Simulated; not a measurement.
**SnO2 (P4_2/mnm):Lu_Sn, thermodynamic levels from a 72-atom cell**

Aim: at which Fermi levels does Lu_Sn in SnO2 (P4_2/mnm) change its charge? The model is a cell of 72 host atoms with 1 Sn taken out and 1 Lu put in.

Program: an electronic-structure code. Level of theory: place-levels on r2SCAN runs: charge-transition levels and formation energies with image-charge correction and potential alignment at the atomic sites; PAW set soft_1. Results are calculated unless marked as measured.

Experimental background.

“Effect of Cu F Co-doping on the Properties of AgSnO2 Contact” (2019, pmc:6679235) quotes from earlier work for SnO2, rutile (undoped SnO2, literature value): band gap (band gap of intrinsic SnO2, quoted experimental value) 3.6 eV [Literature value cited in passing in the theory part; measurement method, temperature and …].

This is a report of a sequence of runs, with most program output left out.

## 1. Starting point

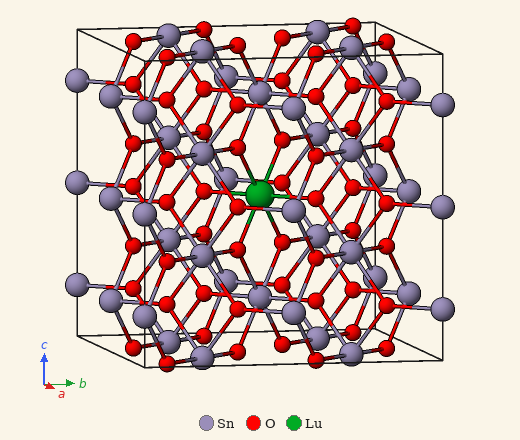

The starting structure, seen slightly off an axis (tin purple, oxygen red, lutetium green). Some periodic images of atoms are drawn too.

The cell holds 72 atoms: 23 Sn, 48 O and 1 Lu. Its edges and angles: a = 9.516 Å, b = 9.516 Å, c = 9.602 Å, α = 90.0°, β = 90.0°, γ = 90.0°. It derives from SnO2 (space group P4_2/mnm). Nearest the centre at fractional (0.500, 0.500, 0.667): Lu68 at 0.00 Å, O71 at 2.06 Å, O18 at 2.06 Å, O28 at 2.07 Å, O45 at 2.07 Å, O34 at 2.07 Å, O51 at 2.07 Å, Sn62 at 3.20 Å.

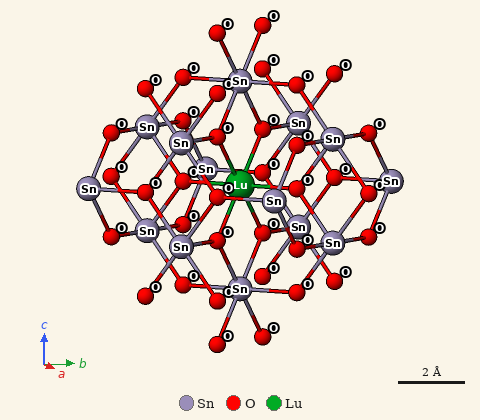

The atoms within 5 Å of the centre.

Screening for the image-charge correction: ε∞ = (4.60, 4.60, 4.91), ε0 = (13.48, 13.48, 10.42), from a response run on this crystal (DFPT, PBEsol) at that run's own cell.

The cell's shortest repeat is 9.5 Å.

## 2. What was run first

A transition level is the Fermi level at which two charge states cost the same, so each charge needs its own total energy, at its own relaxed structure.

Each atom starts 0.05 Å or so off its site in a random direction: a symmetric start keeps its symmetry, and would miss off-centre moves and Jahn–Teller distortions. Forces are taken at one point at (¼, ¼, ¼). The cell holds 1 electron more than the neutral one, with a uniform background that keeps it neutral on the whole.

The sampling was tested on the host first: at the k-points planned (1x1x1 shifted 0.25 0.25 0.25) its energy lies 0.000 eV an atom from the dense-mesh value, under the bound of 0.02 eV set for this test; that bounds the host's error, not the defect's.

One of the inputs; charge, spin and start change from state to state.

Input file qm1.relax/input.yaml:

```yaml
crystal:
  lattice:
    - [9.51550307, 0.0, 0.0]
    - [0.0, 9.51550307, 0.0]
    - [0.0, 0.0, 9.60204439]
  atoms:
    - { symbol: Sn, position: [0.25, 0.25, 0.16666667] }
    - { symbol: Sn, position: [0.0, 0.0, 0.0] }
[... 4 atom lines left out ...]
    - { symbol: Sn, position: [0.25, 0.25, 0.5] }
[... 5 atom lines left out ...]
    - { symbol: Sn, position: [0.25, 0.25, 0.83333333] }
[... 4 atom lines left out ...]
    - { symbol: O, position: [0.34702862, 0.34702862, 0.66666667] }
[... 6 atom lines left out ...]
    - { symbol: Sn, position: [0.25, 0.75, 0.5] }
[... 2 atom lines left out ...]
    - { symbol: O, position: [0.40297138, 0.59702862, 0.5] }
[... 2 atom lines left out ...]
    - { symbol: Sn, position: [0.25, 0.75, 0.83333333] }
[... 2 atom lines left out ...]
    - { symbol: O, position: [0.40297138, 0.59702862, 0.83333333] }
    - { symbol: O, position: [0.15297138, 0.65297138, 0.66666667] }
    - { symbol: O, position: [0.34702862, 0.84702862, 0.66666667] }
[... 6 atom lines left out ...]
    - { symbol: Sn, position: [0.75, 0.25, 0.5] }
[... 1 atom line left out ...]
    - { symbol: O, position: [0.59702862, 0.40297138, 0.5] }
[... 3 atom lines left out ...]
    - { symbol: Sn, position: [0.75, 0.25, 0.83333333] }
[... 1 atom line left out ...]
    - { symbol: O, position: [0.59702862, 0.40297138, 0.83333333] }
[... 1 atom line left out ...]
    - { symbol: O, position: [0.65297138, 0.15297138, 0.66666667] }
    - { symbol: O, position: [0.84702862, 0.34702862, 0.66666667] }
[... 1 atom line left out ...]
    - { symbol: Sn, position: [0.5, 0.5, 0.0] }
[... 4 atom lines left out ...]
    - { symbol: Sn, position: [0.75, 0.75, 0.5] }
    - { symbol: Sn, position: [0.5, 0.5, 0.33333333] }
[... 5 atom lines left out ...]
    - { symbol: Lu, position: [0.5, 0.5, 0.66666667] }
[... 2 atom lines left out ...]
    - { symbol: O, position: [0.65297138, 0.65297138, 0.66666667] }
    - { symbol: O, position: [0.84702862, 0.84702862, 0.66666667] }
  host:
    repeats: [2, 2, 3]
    atoms:
      - { symbol: Sn, position: [0.5, 0.5, 0.5] }
      - { symbol: Sn, position: [0.0, 0.0, 0.0] }
      - { symbol: O, position: [0.19405723, 0.80594277, 0.5] }
      - { symbol: O, position: [0.80594277, 0.19405723, 0.5] }
      - { symbol: O, position: [0.30594277, 0.30594277, 0.0] }
      - { symbol: O, position: [0.69405723, 0.69405723, 0.0] }
total_charge: -1
basis:
  ecutwfc: 500
  xc_grid: 2
hamiltonian:
  xc: r2scan
  pseudopotentials: { kind: paw, paw: { folder: soft_1 } }
kpoints:
  mp_grid: { grid: [1, 1, 1], shift: [0.25, 0.25, 0.25] }
scf:
  occupations: { method: fixed }
  max_iter: 100
output:
  forces: true
  charged_corrections:
    epsilon: [4.6, 4.6, 4.91]
    static_epsilon: [13.48, 13.48, 10.42]
    defect_position: [0.5, 0.5, 0.666667]
relax:
  f_tol: 0.02
  max_steps: 80
  random_displacement: { amplitude: 0.05, seed: 6498 }
checkpoint:
  write: "../qm1.relax.run"
  compress: false
  write_wavefunctions: true
  write_every: 100000
```

On the command line:

```console
dft run input.yaml --threads 4 --pin off --max-ram 15073MiB --backend cpu --events-out ev --progress --plain --runs-dir out
```

The relaxed structure is kept and the sampling changed to a 2×2×2 shifted mesh.

The run of this state that the levels use, under r2SCAN:

Input file qm1.point/input.yaml:

```yaml
crystal:
  checkpoint: "../qm1.relax.run"
  host: checkpoint
total_charge: -1
basis:
  ecutwfc: 500
  xc_grid: 2
hamiltonian:
  xc: r2scan
  pseudopotentials: { kind: paw, paw: { folder: soft_1 } }
kpoints:
  mp_grid: { grid: [2, 2, 2], shift: [0.5, 0.5, 0.5] }
scf:
  occupations: { method: fermi_dirac, width: 0.01 }
  max_iter: 100
output:
  forces: true
  eigenvalues: true
  charged_corrections:
    epsilon: [4.6, 4.6, 4.91]
    static_epsilon: [13.48, 13.48, 10.42]
    defect_position: [0.5, 0.5, 0.666667]
  eigenstates: { localisation: true }
  populations: true
  band_densities: [{ bands: [v1, v1] }, { bands: [c1, c1] }]
  write_density: true
  write_potential: true
  volumetric_format: npy
  elf: true
checkpoint:
  read: "../qm1.relax.run"
  write: "../qm1.point.run"
  compress: false
  write_wavefunctions: false
  write_every: 100000
```

Relaxations under r2SCAN at one point at (¼, ¼, ¼); times on 4 threads of Arm Neoverse V2, shared host:

| charge | moment (μB) | occupations | outcome | steps | largest displacement against the far atoms (Å) | time |
| --- | --- | --- | --- | --- | --- | --- |
| −1 | 0 | fixed | converged | 5 | 0.11 | 3.1 min |
| 0 | 1 | fixed | converged | 5 | 0.12 | 9.2 min |
| +1 | 0 | fixed | converged | 5 | 0.12 | 5.1 min |
| +1 | 2 | fixed | converged | 6 | 0.11 | 19 min |

Single points under r2SCAN at a 2×2×2 shifted mesh; times on 4 threads of Arm Neoverse V2, shared host:

| charge | moment (μB) | occupations | outcome | time |
| --- | --- | --- | --- | --- |
| −1 | 0 | fermi-dirac | converged | 2.9 min |
| 0 | 1 | fermi-dirac | converged | 8 min |
| +1 | 0 | fermi-dirac | converged | 3.5 min |
| +1 | 2 | fermi-dirac | converged | 10 min |

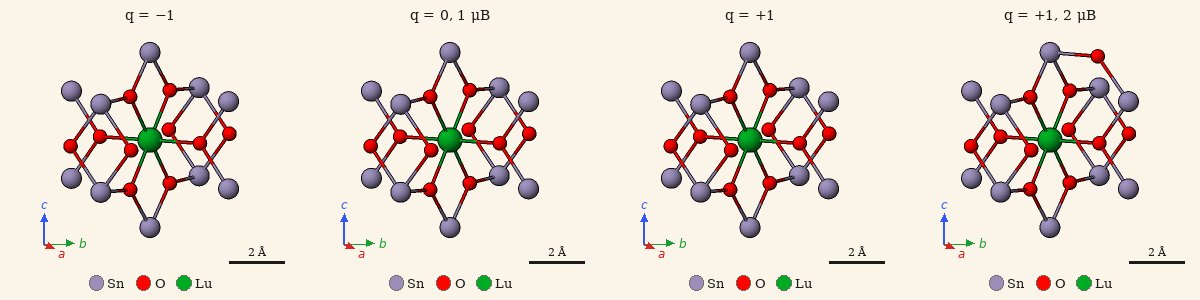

The structures near the centre after relaxation with r2SCAN, by charge.

Distances (Å) from Lu68 to the nearest atoms after relaxation with r2SCAN:

| charge | moment (μB) | 1. | 2. | 3. | 4. | 5. | 6. |
| --- | --- | --- | --- | --- | --- | --- | --- |
| −1 | 0 | O 2.15 | O 2.15 | O 2.18 | O 2.18 | O 2.18 | O 2.18 |
| 0 | 1 | O 2.15 | O 2.15 | O 2.18 | O 2.18 | O 2.18 | O 2.18 |
| +1 | 0 | O 2.15 | O 2.15 | O 2.18 | O 2.18 | O 2.18 | O 2.18 |
| +1 | 2 | O 2.14 | O 2.14 | O 2.17 | O 2.17 | O 2.17 | O 2.17 |

## 3. Placing the levels, r2SCAN

A charged cell interacts with its images and the background, and its potential has another zero than the host's. place-levels removes the first by a point-charge model, screened by the static dielectric constant since the ions have relaxed around the charge, and the second by comparing potentials at atoms far from the defect.

The host is a run of the defect-free crystal in the same cutoffs, grids and k-points, so that basis and sampling errors cancel in part in the differences. The host is run in a cell of 6 atoms on a matching mesh. Its band edges are searched through the zone by a band path, so the gap is smaller than, or equal to, that on the mesh. Chemical potentials are energies per atom of Sn (alpha-Sn (diamond)) and Lu (hcp), run with the same functional and cutoff.

Input file levels.point.yaml:

```yaml
host:
  run: host.point.run
states: [qm1.point.run, q0_M1.point.run, qp1.point.run, qp1_M2.point.run]
geometry_from:
  qm1.point.run: qm1.relax.run
  q0_M1.point.run: q0_M1.relax.run
  qp1.point.run: qp1.relax.run
  qp1_M2.point.run: qp1_M2.relax.run
  host.point.run: host.relax.run
chemical_potentials:
  Sn:
    energy: -6038.703821
    dataset: <sha256 of the dataset>
  Lu:
    energy: -14744.268682
    dataset: "<sha256 of the dataset>"
epsilon: [4.6, 4.6, 4.91]
static_epsilon: [13.48, 13.48, 10.42]
vertical:
  - { from: qm1.point.run, to: qm1.point_neutral.run }
  - { from: qp1.point.run, to: qp1.point_neutral.run }
  - { from: qp1_M2.point.run, to: qp1_M2.point_neutral.run }
```

On the command line:

```console
dft place-levels levels.point.yaml -- --threads 4 --pin off --max-ram 15073MiB
```

Wall time 0.41 s (4 threads of Arm Neoverse V2, shared host).

Levels between the charges placed, in eV above the valence top:

|  | gap (eV) | (+1/0) | (0/−1) |
| --- | --- | --- | --- |
| r2SCAN | 1.80 | 0.00 | 0.05 |

Corrections by state:

| charge | moment (μB) | image terms and alignment (eV) | band filling (eV) | ε used | over the lowest of its charge, as the program ranks them, band filling apart (eV) |
| --- | --- | --- | --- | --- | --- |
| +1 | 0.0 | 0.121 | -0.233 | principal values (10.42, 13.48, 13.48) | 0.000 |
| 0 | 1.0 | 0.000 | - | - | 0.000 |
| −1 | 0.0 | 0.058 | - | principal values (10.42, 13.48, 13.48) | 0.000 |
| +1 | 2.0 | 0.158 | - | principal values (10.42, 13.48, 13.48) | 0.127 |

The charged structures listed were also run neutral, and place-levels reads from each pair, by the potential or the spins, how wide the charge is by which they differ; that can be the carrier of either run.

| charge | rms radius (Å) | spread where it is widest against the cell (Å) | wide from (Å) | reading |
| --- | --- | --- | --- | --- |
| +1 | 7.0 | 4.64 | 1.66 | wide |
| −1 | 5.5 | 3.51 | 1.66 | wide |

The neutral runs of these pairs need not share the spin of the lowest neutral state, and very wide values only mean spread over the cell.

From the program's caveats on the states, each cut to its opening words:

- charge +1: it parts from the run at its places by a charge that spreads by about 4.6 Å along one vector (1.7 Å or more is wide), by its potential at epsilon [4.6, 4.6, [...]
- charge +1: a band-filling correction moves a carrier to the host's band edge, which changes its energy by -0.233 eV
- charge 0 (1 μB), +1 (2 μB): flagged: stability check not made
- charge −1: it parts from the run at its places by a charge that spreads by about 3.5 Å along one vector (1.7 Å or more is wide), by its potential at epsilon [4.6, 4.6, [...]
- charge +1 (2 μB): it parts from the run at its places by a charge that spreads by about 2.7 Å along one vector (1.7 Å or more is wide), by its potential at epsilon [4.6, 4.6, [...]
- charge +1 (2 μB): its moments are held at its close (magnetization.spin_locking), by a field of 0.040 eV a Bohr magneton, and its energy and levels are of the state that this [...]

The host's formation energy from the elements is -1.867 eV per atom; it sets how far the chemical potentials can move.

Limit set by the element alone; other compounds of these elements are not counted. Chemical potentials from the elements' reference states: O 0.00 eV, Sn -5.60 eV, Lu 0.00 eV. Formation energies (O-rich), with the Fermi level at the valence top and at the conduction bottom (gap 1.80 eV):

| charge | at valence top (eV) | at conduction bottom (eV) | correction included (eV) |
| --- | --- | --- | --- |
| +1 | -8.03 | -6.23 | -0.11 |
| 0 | -8.03 | -8.03 | 0.00 |
| −1 | -7.98 | -9.78 | 0.06 |

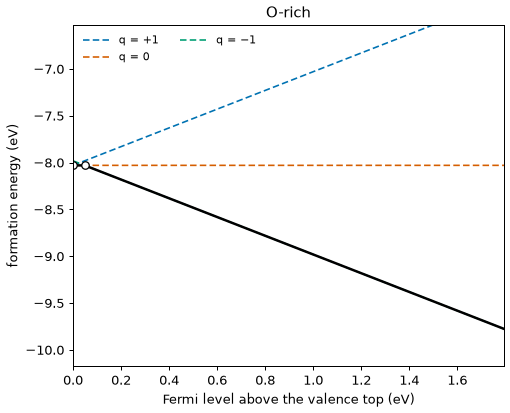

Formation energy against Fermi level; the thick line follows the lowest charge state and circles mark the transition levels.

Limit set by the element alone; other compounds of these elements are not counted. Chemical potentials from the elements' reference states: Sn 0.00 eV, O -2.80 eV, Lu 0.00 eV. Formation energy by charge state (Sn-rich; gap 1.80 eV):

| charge | at valence top (eV) | at conduction bottom (eV) | correction included (eV) |
| --- | --- | --- | --- |
| +1 | -2.43 | -0.63 | -0.11 |
| 0 | -2.43 | -2.43 | 0.00 |
| −1 | -2.38 | -4.17 | 0.06 |

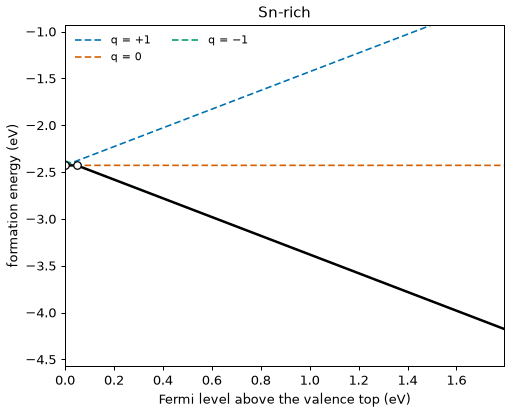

Formation energy against Fermi level; the thick line follows the lowest charge state and circles mark the transition levels.

## 4. The same at the relaxations' own k-points

The relaxations' own energies give the levels at their sampling, for comparison.

Input file levels.relax_mesh.yaml:

```yaml
host:
  run: host.relax.run
states: [qm1.relax.run, q0_M1.relax.run, qp1.relax.run, qp1_M2.relax.run]
chemical_potentials:
  Sn:
    energy: -6038.703821
    dataset: <sha256 of the dataset>
  Lu:
    energy: -14744.268682
    dataset: "<sha256 of the dataset>"
```

On the command line:

```console
dft place-levels levels.relax_mesh.yaml -- --threads 4 --pin off --max-ram 15073MiB
```

Wall time 0.13 s (4 threads).

Levels between neighbouring charges, in eV above the valence top:

|  | gap (eV) | (+1/0) | (0/−1) |
| --- | --- | --- | --- |
| one point at (¼, ¼, ¼) | 1.80 | 0.00 | 0.04 |
| a 2×2×2 shifted mesh | 1.80 | 0.00 | 0.05 |

Going from one point at (¼, ¼, ¼) to a 2×2×2 shifted mesh moves the levels that carry no band-filling term by up to 0.01 eV and formation energies against the elements by up to 0.01 eV; band-filling terms, which differ between samplings, are in these energies.

## 5. Outcome

```yaml
gap_of_the_host: 1.80 eV (r2SCAN)
level_plus_1_over_0: 0.00 eV above the valence top (-0.23 eV above the valence top without the band-filling term)
level_0_minus_1: 0.05 eV above the valence top
lowest_of_the_charges_placed_just_above_the_valence_top_0p02_ev: 0
lowest_of_the_charges_placed_just_below_the_conduction_bottom_0p02_ev: −1
lowest_formation_energy_at_mid_gap_of_the_charges_run_o_rich: -8.88 eV
lowest_formation_energy_at_mid_gap_of_the_charges_run_sn_rich: -3.28 eV
```

In words: Of the charges placed (−1, 0 and +1), the lowest changes at 0.05 eV (0/−1) above the valence top, in a gap of 1.80 eV. (0/−1) lies nearer to a band edge than the share of the finite-size correction in it (0.06 eV), and that correction holds for a localised charge alone. (0/−1) lies 0.05 eV from a band edge, less than the doubt on such levels. Charges below −1 were not placed, so these runs say nothing of levels that involve them. States placed: +1 at 0 μB and 2 μB; 0 at 1 μB; −1 at 0 μB. Other spin states or structures, where not listed, weren't placed. The program finds carriers beyond a band edge of the host and adds a band-filling term at charge +1 (-0.23 eV); steps to such a charge show no bound level, and a defect level inside a band would be read the same way. Lu is taken at its element; compounds, which aren't counted here, bound the chemical potentials and would shift these formation energies. The lowest formation energy (O-rich and Sn-rich) is negative across the gap, so the defect would form by itself: these chemical potentials lie beyond what competing compounds allow, or the host is unstable against it. Going from one point at (¼, ¼, ¼) to a 2×2×2 shifted mesh moves the levels that carry no band-filling term by up to 0.01 eV and formation energies against the elements by up to 0.01 eV; band-filling terms, which differ between samplings, are in these energies. What this leaves open: r2SCAN makes the gap too small and tends to spread out bound carriers; where a gas molecule sets a chemical potential or the host's formation energy, its binding is uncorrected; spin–orbit coupling, which can matter with heavy atoms, is left out.

Computed beside measured:

```
                             quantity  measured           r2SCAN
band gap (least gap of the host) (eV)       3.6  1.80 (-1.80 eV)
```

Measured values from pmc:6679235 (2019).

**Verdict.** The band gap is off by -1.80 eV. Local and semilocal functionals usually give gaps below the measured ones. Spin-orbit coupling, left out here, can change the gap with such heavy elements. Zero-point and thermal motion shift the measured gap.

[Logs are printed without paths, hosts, clocks, repeated set-up lines and the standing remarks that a program may print on its own settings, such as how far it seeks lower states.]

[Hosts, paths, dates, database ids (printed as entryN), source tags and the programs' standing remarks are cut or masked in the printed files.]

[Where a table of states has a column of steps, it counts the stored structures, which are thinned; the runs took as many ionic steps or more.]

[A defect's name tells the site on which it was built; relaxed atoms can leave that site.]

[For some hosts the program warned that the k-mesh of the response run may be too coarse for force constants and the static dielectric constant; such warnings are not shown here.]
